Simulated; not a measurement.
# Run report: Cu3Pd2, single-point calculation

The run: single-point calculation of Cu3Pd2 (10 atoms in the cell). Method and program: DFT LDA, scalar-relativistic, plane waves, PAW, no spin polarisation.

The structure derives from a Materials Project entry. Figures and captions count atoms from 1; the log counts them from 0 in places.

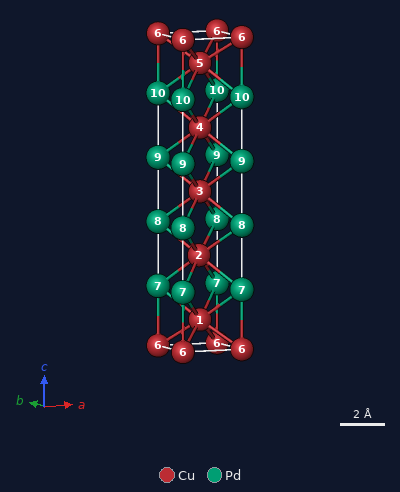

*The structure (ball-and-stick view of the cell of the calculation, seen slightly off an axis; atoms are numbered from 1 in the order of the input). An atom can appear more than once, as a periodic image.*

## Input
```yaml
crystal:
  lattice:
    - [2.9725775, 0.0, 0.0]
    - [0.0, 2.9725775, 0.0]
    - [0.0, 0.0, 14.5961248]
  atoms:
    - { symbol: Cu, position: [0.5, 0.5, 0.08894565] }
    - { symbol: Cu, position: [0.483320738, 0.5020494291, 0.2955190822] }
    - { symbol: Cu, position: [0.5, 0.5, 0.5] }
    - { symbol: Cu, position: [0.5, 0.5, 0.70462898] }
    - { symbol: Cu, position: [0.5, 0.5, 0.91105435] }
    - { symbol: Cu, position: [0.0, 0.0, 0.0] }
    - { symbol: Pd, position: [0.0, 0.0, 0.19125162] }
    - { symbol: Pd, position: [0.0, 0.0, 0.39725013] }
    - { symbol: Pd, position: [0.0, 0.0, 0.60274987] }
    - { symbol: Pd, position: [0.0, 0.0, 0.80874838] }
basis:
  ecutwfc: 500
  fft_grid_basis: typed
kpoints:
  mp_grid: { grid: [12, 12, 4] }
hamiltonian:
  xc: lda
  pseudopotentials: { kind: paw }
scf:
  occupations: { method: gaussian, width: 0.05 }
output:
  forces: true
  stress: true
  eigenvalues: true
  bader: true
  write_density: true
  volumetric_format: npy
```

Run on 2 threads of Arm Neoverse N1, 98 GiB of memory available, shared host.

Launch command:
```bash
dft run input.yaml --threads 2 --pin off --max-ram 4096MiB --backend cpu --events-out ev --progress --plain --runs-dir out
```

## The program's output
```
Engine: dft, aarch64-unknown-linux-gnu
Pseudopotentials: kind: paw
Pseudopotential: Cu, paw, valence charge 19, recommended cutoff 420 eV (normal), Cu.paw
Pseudopotential: Pd, paw, valence charge 18, recommended cutoff 420 eV (normal), Pd.paw
Functional definition: SPW92
  exchange = slater_x
  correlation = pw_c
Crystal: 10 atoms, lattice volume = 128.975 Å³
Basis set: ecut = 500 eV, 3333 PW (Γ)
Bands: 112, of which v1, the nominal top of the filled ones, is band 93 counted from 1 (92 counted from 0)
Symmetry: 1 space group operations
Space group: P1 (ITA 1), of the structure as read, at distance tolerance 5.1e-5 Å
k-points: 292 of 576 (time reversal used)
Non-local potential: Cu, projectors of the file, l = 0: 3, l = 1: 2, l = 2: 3, l = 3: 1
Non-local potential: Pd, projectors of the file, l = 0: 2, l = 1: 2, l = 2: 2, l = 3: 1
PAW form: soft (Blöchl's): semilocal exchange-correlation on the pseudo side does not see the compensation charge
PAW frozen core: Cu, regenerated for the run's functional, and the local potential with it (the file was generated under x = pbe(κ = 0.804, μ = 0.2195149727645171), c = pbe(β = 0.06672455060314922))
PAW frozen core: Pd, regenerated for the run's functional, and the local potential with it (the file was generated under x = pbe(κ = 0.804, μ = 0.2195149727645171), c = pbe(β = 0.06672455060314922))
PAW one-centre angular grid: Cu, 590 points (default); XC on 64 Gauss nodes
PAW one-centre angular grid: Pd, 590 points (default); XC on 64 Gauss nodes
Initial density: superposition of atomic densities (neutral atoms: chi_scale 0, normalization atom), corrected by the library's trained network
Initial wavefunctions: pseudopotential atomic-orbital guess
Functional: x = slater, c = lda
SCF iter   1: F=—  HF=-66713.493846 eV  |F-HF|=—  |Δ(HF+E_count)|=         —  Δρ=1.70e-2  dr2=3.96e-1  ethr=1.77e-3  ⟨swp⟩=6.0  Hψ=118166  notcnv=0  defer=78
preconditioner: auto → Kerker (q_TF=auto, 2.900 Å⁻¹)  [metal: Δε(μ)=0.015 eV  Ē_g=9.636 eV  σ=0.050 eV  W_gap=0.17  n_scr=48 (ndim 8)  ℏωp=33.7 eV  f_vac=0.000  D(μ)=2.19/eV (n_scr^D=8)]
SCF iter   2: F=—  HF=-66713.437810 eV  |F-HF|=—  |Δ(HF+E_count)|=   5.60e-2  Δρ=5.27e-3  dr2=1.24e-1  ethr=2.13e-4  ⟨swp⟩=2.0  Hψ=51132  notcnv=0  defer=3640
SCF iter   3: F=—  HF=-66713.429566 eV  |F-HF|=—  |Δ(HF+E_count)|=   8.24e-3  Δρ=2.73e-3  dr2=6.19e-2  ethr=6.64e-5  ⟨swp⟩=1.3  Hψ=29228  notcnv=0  defer=3640
SCF iter   4: F=—  HF=-66713.426579 eV  |F-HF|=—  |Δ(HF+E_count)|=   2.99e-3  Δρ=7.71e-4  dr2=2.05e-2  ethr=3.33e-5  ⟨swp⟩=1.0  Hψ=29064  notcnv=0  defer=3640
SCF iter   5: F=—  HF=-66713.425762 eV  |F-HF|=—  |Δ(HF+E_count)|=   8.17e-4  Δρ=4.96e-4  dr2=2.61e-3  ethr=1.10e-5  ⟨swp⟩=1.1  Hψ=29116  notcnv=0  defer=3640
SCF iter   6: F=—  HF=-66713.425602 eV  |F-HF|=—  |Δ(HF+E_count)|=   1.60e-4  Δρ=3.47e-4  dr2=1.46e-4  ethr=1.40e-6  ⟨swp⟩=1.6  Hψ=33816  notcnv=0  defer=3640
SCF iter   7: F=—  HF=-66713.425554 eV  |F-HF|=—  |Δ(HF+E_count)|=   4.72e-5  Δρ=1.21e-4  dr2=6.32e-5  ethr=7.86e-8  ⟨swp⟩=2.0  Hψ=53272  notcnv=0  defer=3640
SCF iter   8: F=—  HF=-66713.425545 eV  |F-HF|=—  |Δ(HF+E_count)|=   9.63e-6  Δρ=4.28e-5  dr2=8.00e-6  ethr=3.40e-8  ⟨swp⟩=1.0  Hψ=29140  notcnv=0  defer=3640
SCF iter   9: F=—  HF=-66713.425544 eV  |F-HF|=—  |Δ(HF+E_count)|=   4.71e-7  Δρ=1.57e-5  dr2=9.83e-7  ethr=4.30e-9  ⟨swp⟩=2.1  Hψ=36741  notcnv=0  defer=3640
SCF iter  10: F=—  HF=-66713.425544 eV  |F-HF|=—  |Δ(HF+E_count)|=   3.11e-9  Δρ=1.67e-5  dr2=4.65e-7  ethr=5.28e-10  ⟨swp⟩=2.0  Hψ=53262  notcnv=0  defer=3640
SCF iter  11: F=-66713.425544 eV  HF=-66713.425544 eV  |F-HF|=7.05e-8  |Δ(HF+E_count)|=   6.43e-8  Δρ=5.28e-6  dr2=8.01e-8  ethr=5.38e-11  ⟨swp⟩=7.6  Hψ=147923  notcnv=0
SCF 1 converged in 11 iterations: F = -66713.425544 eV  dr2 = 8.01e-8
  greatest PAW one-centre occupation: 1.000 electrons in one spin orbital (limit 2), on the Cu atom at site 3 (counted from 0), in its partial waves of l = 0
```

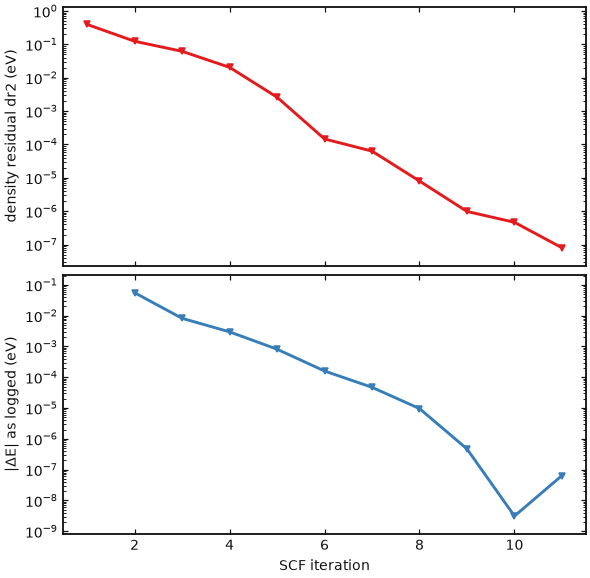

*Convergence of the self-consistent field: density residual dr2 and size of the energy change against the SCF iteration.*

The residual falls at every step.

```
SCF converged after 11 iterations
Free energy (F): -66713.425544 eV
Harris-Foulkes:  -66713.425544 eV  (|F-HF|=7.05e-8)
Internal energy: -66713.422086 eV  (E = F + TS)
E sigma→0 (E₀):  -66713.423815 eV
Entropy (-TS):   -0.003458 eV (-0.346 meV/atom)
Fermi energy:    17.628986 eV
--- Per-component energies (eV) ---
  E_band       = -2665.045310
  E_kinetic    = 3860.929510
  E_local      = -32193.397807  (includes V_loc(G=0)·N_el)
  E_nonlocal   = 3266.050206
  E_hartree    = 13997.453554
  E_xc         = -1205.498755
  E_vxc        = -1538.924131  (∫ρ·V_xc dr)
  E_paw        = -24058.830838  (= ΣΔE_a)
  E_vpaw       = -4054.631745  (= ΣTr[D̂ρ^β])
  E_aug_tail   = 0.001109  (compensation charges beyond the density's cutoff)
  E_ewald      = -30385.549960
  E_core_change = 5.420896  (= ΣΔE_core)
  E_smearing   = -0.003458  (= −TS)
  E_closure    = -0.000000  (closes the sum)
  Σ components = -66713.425544   (vs F -66713.425544, Δ=0.00e0)
--- Forces (eV/Å), atoms counted from 1 ---
  atom   1  Cu    -0.01005922     0.00123736     0.04999327
  atom   2  Cu     0.32811385    -0.04068605    -0.05804392
  atom   3  Cu    -0.01309847     0.00161171     0.00117706
  atom   4  Cu     0.00036402    -0.00004389     0.04155727
  atom   5  Cu     0.00041623    -0.00005084    -0.04954455
  atom   6  Cu    -0.00126968     0.00015576     0.00000012
  atom   7  Pd    -0.14585850     0.01809085    -0.00118921
  atom   8  Pd    -0.15739693     0.01953467     0.03029006
  atom   9  Pd    -0.00109165     0.00013566    -0.00896693
  atom  10  Pd    -0.00011998     0.00001494    -0.00527050
  max |Σ_I F_I| component: 2.67e-6 eV/Å
--- Stress (GPa, compression-positive) ---
       -9.272330      -0.008954      -0.022975
       -0.008954      -9.235375       0.002887
       -0.022975       0.002887      -9.283089
  P = ⅓ Tr σ = -9.2636 GPa (-92.636 kbar)
--- Band table (eV; the first three rows and the last of 292) ---
  k-point 0: bands = ["-93.9952", "-93.7141", "-93.7126", "-93.2797", "-93.2781", "-93.2178", "-66.2138", "-66.2130", "-66.0044", "-66.0010", "-51.8285", "-51.8284", "-51.7854", "-51.5604", "-51.5333", "-51.5232", "-51.5232", "-51.5208", "-51.5208", "-51.1043", "-51.1024", "-51.0993", "-51.0987", "-51.0974", "-51.0974", "-51.0408", "-51.0376", "-51.0376", "-32.0298", "-32.0293", "-31.9496", "-31.9496", "-31.9488", "-31.9481", "-31.8252", "-31.7811", "-31.7496", "-31.7485", "-31.7456", "-31.7452", "9.0617", "10.1565", "10.3484", "12.1139", "12.1762", "12.9603", "12.9970", "13.1638", "13.2263", "13.3279", "13.4142", "13.5800", "13.7998", "13.9991", "14.1104", "14.5807", "14.8385", "14.8386", "14.8397", "14.8411", "15.0212", "15.0253", "15.1549", "15.1692", "15.1908", "15.1985", "15.2091", "15.2298", "15.2695", "15.3429", "15.6205", "15.6695", "15.6780", "15.6908", "15.6956", "15.7396", "15.7478", "15.9262", "16.0726", "16.1105", "16.4004", "16.4784", "16.4865", "16.5215", "16.5730", "16.6836", "16.7446", "16.7530", "16.8129", "16.8429", "16.9372", "17.1790", "17.3403", "17.3421", "17.4315", "18.8764", "19.3783", "22.9199", "23.6064", "25.7494", "25.7510", "26.9109", "27.4880", "27.4896", "27.8419", "27.8455", "31.0823", "31.0881", "31.1115", "31.1208", "31.1317", "31.8350"]
  k-point 1: bands = ["-93.9952", "-93.7141", "-93.7126", "-93.2797", "-93.2781", "-93.2178", "-66.2138", "-66.2130", "-66.0044", "-66.0010", "-51.8285", "-51.8284", "-51.7854", "-51.5604", "-51.5333", "-51.5232", "-51.5232", "-51.5208", "-51.5208", "-51.1043", "-51.1024", "-51.0993", "-51.0987", "-51.0974", "-51.0974", "-51.0408", "-51.0376", "-51.0376", "-32.0297", "-32.0293", "-31.9496", "-31.9496", "-31.9488", "-31.9481", "-31.8252", "-31.7811", "-31.7496", "-31.7485", "-31.7456", "-31.7452", "9.0732", "9.9731", "10.6460", "11.6229", "12.6082", "12.9761", "13.0366", "13.1129", "13.1455", "13.4165", "13.4383", "13.5554", "13.7705", "13.8442", "14.2476", "14.5808", "14.8385", "14.8386", "14.8394", "14.8407", "15.0196", "15.0217", "15.0555", "15.1548", "15.1734", "15.1754", "15.2479", "15.2540", "15.3195", "15.4802", "15.5218", "15.5287", "15.5422", "15.7484", "15.8169", "15.8332", "15.8747", "15.8769", "16.0745", "16.1211", "16.3381", "16.3457", "16.4140", "16.5068", "16.6019", "16.7130", "16.7423", "16.8473", "16.8479", "16.9176", "16.9189", "17.1861", "17.3156", "17.3175", "17.4304", "18.5076", "19.9786", "22.0711", "24.4463", "25.7932", "25.7945", "26.6017", "27.1146", "27.1179", "28.3897", "28.3916", "30.1224", "30.1242", "31.1255", "31.8359", "32.1319", "32.1436"]
  k-point 2: bands = ["-93.9952", "-93.7141", "-93.7126", "-93.2797", "-93.2781", "-93.2178", "-66.2138", "-66.2130", "-66.0044", "-66.0010", "-51.8285", "-51.8284", "-51.7854", "-51.5604", "-51.5333", "-51.5232", "-51.5232", "-51.5208", "-51.5208", "-51.1043", "-51.1024", "-51.0993", "-51.0987", "-51.0974", "-51.0974", "-51.0408", "-51.0376", "-51.0376", "-32.0297", "-32.0293", "-31.9496", "-31.9496", "-31.9488", "-31.9481", "-31.8252", "-31.7811", "-31.7496", "-31.7485", "-31.7456", "-31.7452", "9.0855", "9.8782", "11.0408", "11.1734", "12.8281", "13.0024", "13.0409", "13.0860", "13.1682", "13.2888", "13.5592", "13.5849", "13.7042", "13.7298", "14.3326", "14.5809", "14.8385", "14.8385", "14.8391", "14.8402", "14.9719", "15.0180", "15.0241", "15.1439", "15.1660", "15.1664", "15.2881", "15.2976", "15.4017", "15.4281", "15.4443", "15.4586", "15.6679", "15.6714", "15.7489", "15.8975", "16.0144", "16.0235", "16.0300", "16.1440", "16.1922", "16.2009", "16.4020", "16.4983", "16.6441", "16.6869", "16.7411", "16.8828", "16.9271", "16.9364", "16.9633", "17.1927", "17.2850", "17.2869", "17.4292", "18.3035", "20.7233", "21.2190", "25.1655", "25.8448", "25.8457", "26.1073", "26.9066", "26.9108", "29.1012", "29.1036", "29.3121", "29.3140", "31.1264", "31.8371", "32.4185", "32.9934"]
  k-point 291: bands = ["-93.9938", "-93.7136", "-93.7117", "-93.2788", "-93.2771", "-93.2168", "-66.2011", "-66.2002", "-65.9916", "-65.9881", "-51.8396", "-51.8396", "-51.7814", "-51.5590", "-51.5346", "-51.5315", "-51.5315", "-51.5263", "-51.5262", "-51.1077", "-51.1072", "-51.1057", "-51.1057", "-51.1029", "-51.1011", "-51.0460", "-51.0459", "-51.0394", "-32.0365", "-32.0364", "-32.0363", "-32.0356", "-32.0119", "-32.0101", "-31.8372", "-31.8367", "-31.8325", "-31.8324", "-31.8058", "-31.7639", "12.4015", "12.4171", "12.9789", "13.0542", "13.2789", "13.2866", "13.6029", "13.6035", "13.6950", "13.6956", "13.7543", "13.8964", "13.8968", "14.0303", "14.0911", "14.0917", "14.2220", "14.2374", "14.2374", "14.4122", "14.4123", "14.8036", "15.1690", "15.1691", "15.2008", "15.2010", "15.5410", "15.6170", "15.6415", "15.9258", "15.9575", "16.0799", "16.3454", "16.3622", "16.3642", "16.3652", "16.4236", "16.4256", "16.5101", "16.5129", "16.5678", "16.5756", "16.6034", "16.7298", "16.8812", "17.2464", "17.2473", "17.2510", "17.4329", "17.4595", "18.8729", "18.8734", "19.1843", "19.1852", "21.8553", "22.1521", "22.1535", "22.1722", "22.1727", "22.3103", "23.9186", "24.1381", "24.2687", "24.3365", "24.4585", "24.6277", "24.6851", "25.3035", "25.3796", "25.3833", "26.4664", "26.4702"]
--- Bader charges: 10 sites ---
  site symbol  charge [e]  shift [e]
     0     Cu      0.1111     0.0022
     1     Cu      0.2089     0.0041
     2     Cu      0.2133     0.0043
     3     Cu      0.2089     0.0042
     4     Cu      0.1111     0.0022
     5     Cu      0.0714     0.0003
     6     Pd     -0.2391     0.0042
     7     Pd     -0.2232     0.0043
     8     Pd     -0.2232     0.0044
     9     Pd     -0.2392     0.0043
  estimated error of the sums over rays = 7.0e-4 e
```

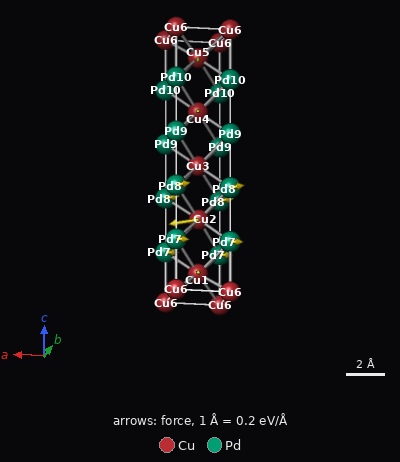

*Forces on the atoms as yellow arrows (ball-and-stick view of the cell of the calculation, seen at an oblique angle; atoms are numbered from 1 in the order of the input); the smallest are left out.*

The largest act on Cu2 (0.34 eV/Å); Pd8 (0.16 eV/Å); Pd7 (0.15 eV/Å). The geometry is not a stationary point of this energy.

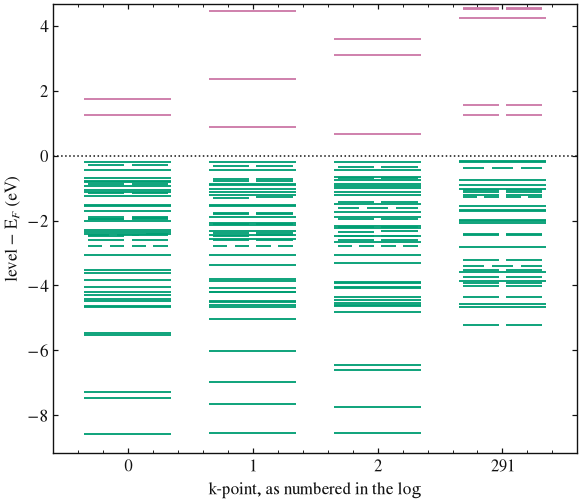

*Kohn–Sham levels near the Fermi level (dotted) at the few k-points that the log prints; levels within 0.02 eV of each other stand side by side.*

The system is metallic on the full mesh.

## Results in brief

| quantity | value |
| --- | --- |
| outcome | converged |
| space group (tolerance 0.01 Å) | P1 (1) |
| electrons treated | 186 |
| free energy | −66713.4255 eV |
| Fermi energy | 17.629 eV |
| gap on the k-point mesh | none (metallic) |
| pressure | −9.26 GPa |
| largest force (length of the vector) | 0.336 eV/Å |
| wall time | 11 min (CPU time 22 min) |
| peak memory | 3.2 GiB |

## Notes

The cell is under a tension of 9.3 GPa at this level, so it is not at its equilibrium volume.
